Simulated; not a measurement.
## Magnetic state of EuFe2P2 from several starts

Wanted: the moments of EuFe2P2 and the energy of each order that was tried.

Program: an electronic-structure code. Level of theory: PBEsol with U = 6 eV on Eu f; plane-wave spin-polarised DFT, collinear, default PAW files, self-consistent single point. Results are calculated unless marked as measured.

## 1. The structure

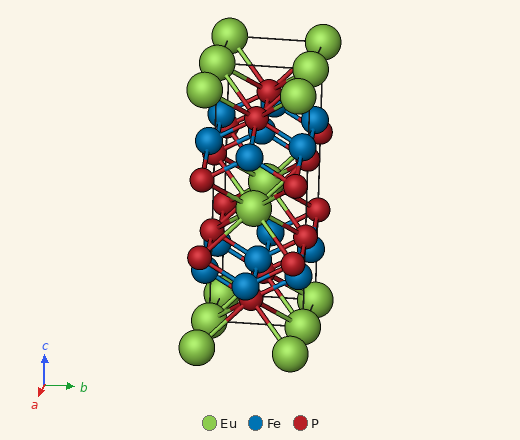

The starting structure, seen slightly off an axis (europium green, iron blue, phosphorus red). 2×1×1 cells are drawn. This picture shows the conventional cell, with its axes. Some periodic images of atoms are drawn too.

## 2. Run 1 (ferro +++)

The density is converged from the given moments; the state reached depends on that start.

All moments start parallel, the simplest order.

Input file input.yaml:

```yaml
crystal:
  lattice:
    - [-1.8879861626, 1.8879861626, 5.4011464988]
    - [1.8879861626, -1.8879861626, 5.4011464988]
    - [1.8879861626, 1.8879861626, -5.4011464988]
  atoms:
    - { symbol: Eu, position: [0.0, 0.0, 0.0], spin: 7.0 }
    - { symbol: Fe, position: [0.75, 0.25, 0.5], spin: 2.8 }
    - { symbol: Fe, position: [0.25, 0.75, 0.5], spin: 2.8 }
    - { symbol: P, position: [0.65069117, 0.65069117, 0.0] }
    - { symbol: P, position: [0.34930883, 0.34930883, 0.0] }
magnetization:
  spin_polarized: true
kpoints:
  mp_grid: { grid: [14, 14, 14] }
hamiltonian:
  xc: pbesol
  hubbard:
    sites: [{ species: Eu, l: f, u_eff: 6.0 }]
    projectors: ortho-atomic
scf:
  occupations: { method: fermi_dirac, width: 0.1 }
  lower_state_search: "off"
checkpoint:
  write: ground.run
  compress: false
  write_wavefunctions: false
  write_every: 100000
```

Command:

```
> dft run input.yaml --threads 4 --pin off --max-ram 8192MiB --backend cpu --events-out ev --progress --plain --runs-dir out
```

Numbers of over 12 decimals in the logs are rounded to 6 here.

Log:

```text
basis.fft_grid_basis auto: the FFT boxes are laid along the combinations [[1, 0, 1], [0, 1, 1], [0, 0, 1]] of the cell's own vectors, 3.776, 3.776 and 6.025 Å long. The dense box has 27×27×45 points. Along the cell's own vectors, as sized, it would have 45×45×45, 2.78 times as many. Of the 16 symmetry operations that the crystal satisfies within crystal.symmetry.tolerance (time reversal apart; of a slab, those that k [...]
Engine: dft, aarch64-unknown-linux-gnu
Pseudopotentials: kind: paw
Pseudopotential: Eu, paw, valence charge 17, recommended cutoff 420 eV (normal), Eu.paw
Pseudopotential: Fe, paw, valence charge 16, recommended cutoff 420 eV (normal), Fe.paw
Pseudopotential: P, paw, valence charge 5, recommended cutoff 420 eV (normal), P.paw
Functional definition: PBEsol
  exchange = pbesol_x
  correlation = pbesol_c
Crystal: 5 atoms, lattice volume = 77.009 Å³
Basis set: ecut = 420 eV, 1487 PW (Γ), FFT grids on a1+a3, a2+a3, a3
Bands: 43, of which v1, the nominal top of the filled ones, is band 30 counted from 1 (29 counted from 0)
Symmetry: 16 space group operations
Space group: I4/mmm (ITA 139), of the structure as read, at distance tolerance 4.3e-5 Å
Magnetic group: BNS 139.531 (UNI 1191), of the structure as read, at distance tolerance 4.3e-5 Å
k-points: 244 of 2744
Non-local potential: Eu, projectors of the file, l = 0: 3, l = 1: 2, l = 2: 2, l = 3: 3
Non-local potential: Fe, projectors of the file, l = 0: 3, l = 1: 2, l = 2: 3, l = 3: 1
Non-local potential: P, projectors of the file, l = 0: 2, l = 1: 2, l = 2: 2
PAW form: soft (Blöchl's): semilocal exchange-correlation on the pseudo side does not see the compensation charge
PAW frozen core: Eu, regenerated for the run's functional, and the local potential with it (the file was generated under x = pbe(κ = 0.804, μ = 0.219515), c = pbe(β = 0.066725))
PAW frozen core: Fe, regenerated for the run's functional, and the local potential with it (the file was generated under x = pbe(κ = 0.804, μ = 0.219515), c = pbe(β = 0.066725))
PAW frozen core: P, regenerated for the run's functional, and the local potential with it (the file was generated under x = pbe(κ = 0.804, μ = 0.219515), c = pbe(β = 0.066725))
PAW one-centre angular grid: Eu, 590 points (default); XC on 64 Gauss nodes
PAW one-centre angular grid: Fe, 590 points (default); XC on 64 Gauss nodes
PAW one-centre angular grid: P, 110 points (default); XC on 64 Gauss nodes
Initial density: superposition of atomic densities (chi_scale 0.1, normalization cell)
Starting moments: Σ|m| = 12.6 μB on 3 of 5 sites
Initial wavefunctions: pseudopotential atomic-orbital guess
Functional: x = pbesol(κ = 0.804, μ = 0.123457), c = pbesol(β = 0.046)
SCF iter   1: F=—  HF=-19044.163945 eV  |F-HF|=—  |Δ(HF+E_count)|=         —  Δρ=2.37e-1 (↑2.37e-1 ↓1.99e-1)  dr2=7.25e0  dr2_m=3.28e1  M=9.935 μB ∫|m|=10.314 μB  β_m=0.30  ethr=3.10e-3  ⟨swp⟩=6.6  Hψ=85381  notcnv=0  defer=21
preconditioner: auto → Kerker (q_TF=auto, 2.610 Å⁻¹)  [metal: Δε(μ)=0.000 eV  Ē_g=10.446 eV  σ=0.100 eV  W_gap=0.00  n_scr=24 (ndim 8)  ℏωp=27.1 eV  f_vac=0.000  D(μ)=4.57/eV (n_scr^D=32)]
spin=Collinear: Kerker preconditioning applied to the charge; magnetization (m = ρ↑ − ρ↓) channel mixes plain (no charge-response kernel on spin).
SCF iter   2: F=—  HF=-19045.097738 eV  |F-HF|=—  |Δ(HF+E_count)|=   9.34e-1  Δρ=1.70e-1 (↑1.70e-1 ↓1.35e-1)  dr2=2.40e0  dr2_m=1.62e1  M=9.705 μB ∫|m|=10.094 μB  β_m=0.30  ethr=3.10e-3  ⟨swp⟩=3.0  Hψ=38927  notcnv=0  defer=1684
SCF iter   3: F=—  HF=-19045.599603 eV  |F-HF|=—  |Δ(HF+E_count)|=   5.02e-1  Δρ=1.09e-1 (↑1.08e-1 ↓1.09e-1)  dr2=1.96e0  dr2_m=8.18e0  M=9.129 μB ∫|m|=9.562 μB  β_m=0.30  ethr=3.10e-3  ⟨swp⟩=3.4  Hψ=39287  notcnv=0  defer=1941
SCF iter   4: F=—  HF=-19045.798080 eV  |F-HF|=—  |Δ(HF+E_count)|=   1.98e-1  Δρ=8.09e-2 (↑8.06e-2 ↓8.09e-2)  dr2=3.10e-1  dr2_m=4.56e0  M=8.829 μB ∫|m|=9.272 μB  β_m=0.30  ethr=3.10e-3  ⟨swp⟩=2.4  Hψ=27572  notcnv=0  defer=1907
SCF iter   5: F=—  HF=-19046.043442 eV  |F-HF|=—  |Δ(HF+E_count)|=   2.45e-1  Δρ=6.62e-2 (↑6.57e-2 ↓6.62e-2)  dr2=3.60e-2  dr2_m=3.06e0  M=8.562 μB ∫|m|=9.009 μB  β_m=0.30  ethr=5.25e-4  ⟨swp⟩=3.0  Hψ=33847  notcnv=0  defer=1913
SCF iter   6: F=—  HF=-19046.242825 eV  |F-HF|=—  |Δ(HF+E_count)|=   1.99e-1  Δρ=5.42e-2 (↑5.10e-2 ↓5.42e-2)  dr2=2.99e-2  dr2_m=1.94e0  M=8.235 μB ∫|m|=8.678 μB  β_m=0.30  ethr=6.10e-5  ⟨swp⟩=2.5  Hψ=37889  notcnv=0  defer=1893
SCF iter   7: F=—  HF=-19046.383046 eV  |F-HF|=—  |Δ(HF+E_count)|=   1.40e-1  Δρ=4.45e-2 (↑4.40e-2 ↓4.45e-2)  dr2=2.98e-3  dr2_m=1.38e0  M=8.018 μB ∫|m|=8.442 μB  β_m=0.30  ethr=5.07e-5  ⟨swp⟩=2.2  Hψ=31816  notcnv=0  defer=1894
SCF iter   8: F=—  HF=-19046.490225 eV  |F-HF|=—  |Δ(HF+E_count)|=   1.07e-1  Δρ=3.78e-2 (↑3.71e-2 ↓3.78e-2)  dr2=7.16e-3  dr2_m=9.90e-1  M=7.823 μB ∫|m|=8.221 μB  β_m=0.30  ethr=5.05e-6  ⟨swp⟩=2.2  Hψ=35583  notcnv=0  defer=1884
SCF iter   9: F=—  HF=-19046.570123 eV  |F-HF|=—  |Δ(HF+E_count)|=   7.99e-2  Δρ=3.11e-2 (↑3.11e-2 ↓2.95e-2)  dr2=1.70e-2  dr2_m=6.46e-1  M=7.716 μB ∫|m|=8.078 μB  β_m=0.30  ethr=5.05e-6  ⟨swp⟩=2.2  Hψ=38959  notcnv=0  defer=1899
SCF iter  10: F=—  HF=-19046.619042 eV  |F-HF|=—  |Δ(HF+E_count)|=   4.89e-2  Δρ=2.63e-2 (↑2.63e-2 ↓2.62e-2)  dr2=4.12e-4  dr2_m=4.87e-1  M=7.587 μB ∫|m|=7.923 μB  β_m=0.30  ethr=5.05e-6  ⟨swp⟩=2.4  Hψ=36268  notcnv=0  defer=1896
[...]
spin-set hold released at iteration 11 (site moments contracting): the magnetisation degrees of freedom join the quasi-Newton model from the next iteration; the mixer history was flushed
[...]
SCF iter  16: F=—  HF=-19046.767031 eV  |F-HF|=—  |Δ(HF+E_count)|=   5.71e-4  Δρ=8.59e-4 (↑8.59e-4 ↓4.19e-4)  dr2=6.92e-4  dr2_m=1.54e-4  M=6.962 μB ∫|m|=7.234 μB  β_m=0.46  ethr=6.98e-7  ⟨swp⟩=2.1  Hψ=33020  notcnv=0  defer=1884
SCF iter  17: F=—  HF=-19046.766991 eV  |F-HF|=—  |Δ(HF+E_count)|=   3.94e-5  Δρ=1.67e-4 (↑1.67e-4 ↓1.36e-4)  dr2=2.54e-5  dr2_m=1.21e-5  M=6.959 μB ∫|m|=7.241 μB  β_m=0.64  ethr=6.98e-7  ⟨swp⟩=2.4  Hψ=26472  notcnv=0  defer=1884
SCF iter  18: F=—  HF=-19046.767006 eV  |F-HF|=—  |Δ(HF+E_count)|=   1.47e-5  Δρ=5.15e-5 (↑5.15e-5 ↓3.14e-5)  dr2=1.42e-6  dr2_m=8.26e-7  M=6.957 μB ∫|m|=7.245 μB  β_m=0.75  ethr=4.31e-8  ⟨swp⟩=2.3  Hψ=30330  notcnv=0  defer=1885
iter 19 met the thresholds in force, and the SCF goes on: an eigenvalue changes by 0.76 meV, over its tolerance of 0.50 meV (output.eigenvalues, Limitations)
SCF iter  19: F=-19046.767006 eV  HF=-19046.767006 eV  |F-HF|=5.67e-9  |Δ(HF+E_count)|=   4.54e-7  Δρ=9.49e-6 (↑5.96e-6 ↓9.49e-6)  dr2=6.20e-8  dr2_m=2.36e-8  M=6.957 μB ∫|m|=7.245 μB  β_m=0.77  ethr=1.69e-10  ⟨swp⟩=11.7  Hψ=106345  notcnv=0
iter 20 met the thresholds in force, and the SCF goes on: an eigenvalue changes by 0.71 meV, over its tolerance of 0.50 meV (output.eigenvalues, Limitations)
SCF iter  20: F=-19046.767006 eV  HF=-19046.767006 eV  |F-HF|=2.19e-8  |Δ(HF+E_count)|=   3.09e-8  Δρ=4.71e-6 (↑4.71e-6 ↓3.77e-6)  dr2=4.17e-8  dr2_m=3.01e-9  M=6.957 μB ∫|m|=7.245 μB  β_m=1.00  ethr=1.05e-10  ⟨swp⟩=1.5  Hψ=54870  notcnv=0
Mixer restart at iter 20: flushing history
SCF iter  21: F=-19046.767004 eV  HF=-19046.767007 eV  |F-HF|=2.29e-6  |Δ(HF+E_count)|=   2.14e-7  Δρ=2.61e-5 (↑2.61e-5 ↓2.38e-5)  dr2=2.35e-6  dr2_m=2.93e-9  M=6.957 μB ∫|m|=7.245 μB  β_m=1.00  ethr=7.07e-11  ⟨swp⟩=2.7  Hψ=35300  notcnv=0  κ⁻¹=1.0e0(r=1)
SCF iter  22: F=-19046.767006 eV  HF=-19046.767006 eV  |F-HF|=4.07e-8  |Δ(HF+E_count)|=   2.08e-7  Δρ=5.49e-6 (↑5.49e-6 ↓2.71e-6)  dr2=3.87e-8  dr2_m=3.67e-9  M=6.957 μB ∫|m|=7.245 μB  ethr=7.07e-11  ⟨swp⟩=1.5  Hψ=62125  notcnv=0
SCF 1 converged in 22 iterations: F = -19046.767006 eV  dr2 = 3.87e-8
  greatest PAW one-centre occupation: 1.001 electrons in one spin orbital (limit 2), on the Fe atom at site 2 (counted from 0), in its partial waves of l = 1
SCF converged after 22 iterations
an eigenvalue changed by more than its tolerance at an iteration that met the thresholds in force, so the SCF went on 2 times, its first undamped step at iteration 20: the last check found none over its tolerance
Magnetization: 6.9571 μB (32.9786 up, 26.0214 down)
Absolute magnetization: 7.2454 μB (∫|ρ↑−ρ↓|, with the PAW one-centre terms)
Spin contamination: 0.1699 ħ² per cell (⟨S²⟩ above its minimum at these occupations)
Per-site moments (μB) at R_I (Å): [(6.877415, 1.289928), (-0.043505, 0.895734), (-0.043505, 0.895734), (-0.018989, 0.895734), (-0.018989, 0.895734)]
Free energy (F): -19046.767006 eV
Harris-Foulkes:  -19046.767006 eV  (|F-HF|=4.07e-8)
Internal energy: -19046.682523 eV  (E = F + TS)
E sigma→0 (E₀):  -19046.724765 eV
Entropy (-TS):   -0.084484 eV (-16.897 meV/atom)
Fermi energy:    14.536275 eV
--- Per-component energies (eV) ---
  E_band       = -428.391245
  E_kinetic    = 1219.060298
  E_local      = -7817.464410  (includes V_loc(G=0)·N_el)
  E_nonlocal   = 977.756600
  E_hartree    = 3341.530471
  E_xc         = -540.624729
  E_vxc        = -637.842172  (∫ρ·V_xc dr)
  E_hubbard    = 0.318041  (on-site DFT+U / exact-exchange correction)
  E_vhub       = -20.128960  (the Hubbard potential's part of the band-sum identity)
  E_paw        = -10064.741150  (= ΣΔE_a)
  E_vpaw       = -832.842056  (= ΣTr[D̂ρ^β])
  E_aug_tail   = 0.001791  (compensation charges beyond the density's cutoff)
  E_ewald      = -6163.556862
  E_core_change = 1.037427  (= ΣΔE_core)
  E_smearing   = -0.084484  (= −TS)
  E_closure    = 0.000000  (closes the sum)
  Σ components = -19046.767006   (vs F -19046.767006, Δ=0.00e0)
Occupation matrices written to <dir>
```

Elapsed: 81 s, on 4 threads of Arm Neoverse V1, shared host; peak memory 1.5 GiB.

In the SCF lines HF is the Harris–Foulkes energy and dr2 the Hartree energy of the density residual, in eV; the loop may stop once dr2 is under the threshold and the program's other checks hold. Hψ counts applications of the Hamiltonian.

Site moment by atom:

| atom | site moment (μB) |
| --- | --- |
| Eu1 | 6.88 |
| Fe2 | -0.04 |
| Fe3 | -0.04 |
| P4 | -0.02 |
| P5 | -0.02 |

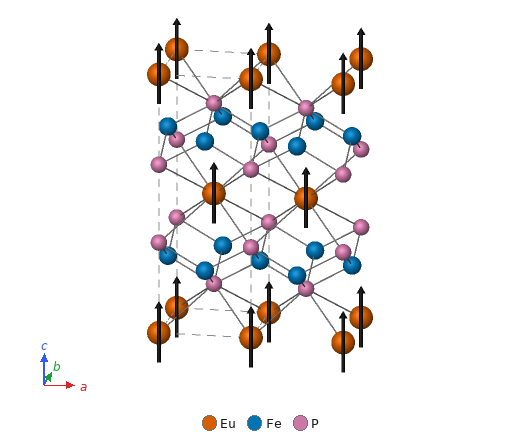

Site moment as arrows, the longest 6.88 μB. Up and down stand for the sign. Arrows give size and sign along the axis of quantisation, drawn up and down the page. 2×1×1 conventional cells are drawn. Some periodic images of atoms are drawn too.

The run ends ferromagnetic, with moments up to 6.88 μB; some typed moments fell under 0.15 μB.

## 3. Start 2: ferri ++−

Opposed moments come next; the k mesh has the same density, so that energies compare.

input.yaml: that of step 2 with these lines changed.

```diff
@@ -8,3 +8,3 @@
     - { symbol: Fe, position: [0.75, 0.25, 0.5], spin: 2.8 }
-    - { symbol: Fe, position: [0.25, 0.75, 0.5], spin: 2.8 }
+    - { symbol: Fe, position: [0.25, 0.75, 0.5], spin: -2.8 }
     - { symbol: P, position: [0.65069117, 0.65069117, 0.0] }
```

Log:

```text
[...]
Crystal: 5 atoms, lattice volume = 77.009 Å³
Basis set: ecut = 420 eV, 1487 PW (Γ), FFT grids on a1+a3, a2+a3, a3
Bands: 43, of which v1, the nominal top of the filled ones, is band 30 counted from 1 (29 counted from 0)
Symmetry: 8 space group operations
[...]
k-points: 244 of 2744 (time reversal used)
[...]
Starting moments: Σ|m| = 12.6 μB on 3 of 5 sites
[...]
SCF iter   1: F=—  HF=-19044.651999 eV  |F-HF|=—  |Δ(HF+E_count)|=         —  Δρ=2.42e-1 (↑2.42e-1 ↓1.93e-1)  dr2=6.26e0  dr2_m=3.28e1  M=7.199 μB ∫|m|=10.311 μB  β_m=0.30  ethr=3.10e-3  ⟨swp⟩=6.5  Hψ=87295  notcnv=0  defer=37
[...]
SCF iter  26: F=-19046.767006 eV  HF=-19046.767006 eV  |F-HF|=7.05e-8  |Δ(HF+E_count)|=   2.26e-7  Δρ=4.64e-6 (↑4.64e-6 ↓4.64e-6)  dr2=7.28e-8  dr2_m=3.05e-11  M=6.957 μB ∫|m|=7.245 μB  ethr=2.14e-11  ⟨swp⟩=1.6  Hψ=63493  notcnv=0
SCF 1 converged in 26 iterations: F = -19046.767006 eV  dr2 = 7.28e-8
[...]
SCF converged after 26 iterations
[...]
Magnetization: 6.9571 μB (32.9786 up, 26.0214 down)
Absolute magnetization: 7.2454 μB (∫|ρ↑−ρ↓|, with the PAW one-centre terms)
[...]
Per-site moments (μB) at R_I (Å): [(6.877390, 1.289928), (-0.043509, 0.895734), (-0.043497, 0.895734), (-0.018990, 0.895734), (-0.018990, 0.895734)]
Free energy (F): -19046.767006 eV
[...]
Internal energy: -19046.682520 eV  (E = F + TS)
E sigma→0 (E₀):  -19046.724763 eV
Entropy (-TS):   -0.084486 eV (-16.897 meV/atom)
Fermi energy:    14.536323 eV
[...]
Occupation matrices written to <dir>
```

It took 2.2 min on 4 threads; peak memory 1.5 GiB.

Site moment by atom:

| atom | site moment (μB) |
| --- | --- |
| Eu1 | 6.88 |
| Fe2 | -0.04 |
| Fe3 | -0.04 |
| P4 | -0.02 |
| P5 | -0.02 |

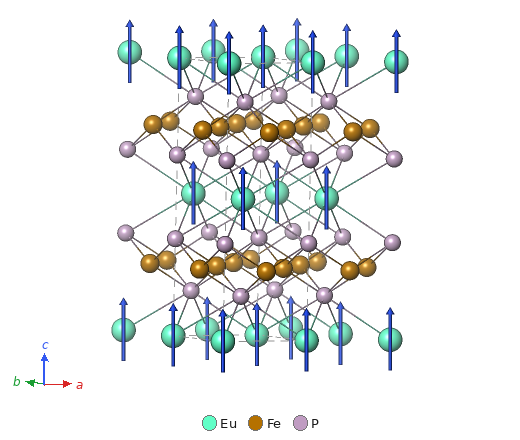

Site moment as arrows, the longest 6.88 μB. Up and down stand for the sign. Arrows give size and sign along the axis of quantisation, drawn up and down the page. 2×2×1 conventional cells are drawn. Some periodic images of atoms are drawn too.

The run ends ferromagnetic, with moments up to 6.88 μB; some typed moments fell under 0.15 μB.

## 4. Start 3: antiferro q=(0,1/2,0) +−+−−+

Wavevectors q are in fractions of the reciprocal vectors of the first cell as typed.

The cell is doubled to 10 atoms to hold this order.

input.yaml, the sections that differ from step 3:

```yaml
crystal:
  lattice:
    - [-1.8879861626, 1.8879861626, 5.4011464988]
    - [3.7759723252, -3.7759723252, 10.8022929976]
    - [1.8879861626, 1.8879861626, -5.4011464988]
  atoms:
    - { symbol: Eu, position: [0.0, 0.0, 0.0], spin: 7.0 }
    - { symbol: Eu, position: [0.0, 0.5, 0.0], spin: -7.0 }
    - { symbol: Fe, position: [0.75, 0.125, 0.5], spin: 2.8 }
    - { symbol: Fe, position: [0.75, 0.625, 0.5], spin: -2.8 }
    - { symbol: Fe, position: [0.25, 0.375, 0.5], spin: -2.8 }
    - { symbol: Fe, position: [0.25, 0.875, 0.5], spin: 2.8 }
    - { symbol: P, position: [0.65069117, 0.325345585, 0.0] }
    - { symbol: P, position: [0.65069117, 0.825345585, 0.0] }
    - { symbol: P, position: [0.34930883, 0.174654415, 0.0] }
    - { symbol: P, position: [0.34930883, 0.674654415, 0.0] }
kpoints:
  mp_grid: { grid: [14, 7, 14] }
# magnetization, hamiltonian, scf, checkpoint: as in step 3
```

Log:

```text
[...]
Crystal: 10 atoms, lattice volume = 154.019 Å³
Basis set: ecut = 420 eV, 2999 PW (Γ), FFT grids on a1+a3, a2+2a3, a3
Bands: 86, of which v1, the nominal top of the filled ones, is band 59 counted from 1 (58 counted from 0)
Symmetry: 4 space group operations
[...]
k-points: 372 of 1372
[...]
Starting moments: Σ|m| = 25.2 μB on 6 of 10 sites
[...]
Free energy (F): -38093.513896 eV
[...]
Internal energy: -38093.346339 eV  (E = F + TS)
E sigma→0 (E₀):  -38093.430117 eV
Entropy (-TS):   -0.167557 eV (-16.756 meV/atom)
Fermi energy:    14.542358 eV
[...]
Occupation matrices written to <dir>
[key lines of the parts left out:]
SCF converged after 22 iterations
Magnetization: 0.0000 μB (59.0000 up, 59.0000 down)
```

Run time: 4.2 min. Hardware: 4 threads; peak memory 6.4 GiB.

(Part 1 of 2 ends here.)

[Logs and program files are shortened in this print: banners, set-up blocks, solver, clock and traceback lines can be left out without a mark of their own.]

[Logs are printed without paths, hosts, clocks, repeated set-up lines and the standing remarks that a program may print on its own settings, such as how far it seeks lower states.]

[Hosts, paths, dates, database ids (printed as entryN), source tags and the programs' standing remarks are cut or masked in the printed files.]

[Where a cell is said to come from a database of computed structures, the database is the Materials Project.]
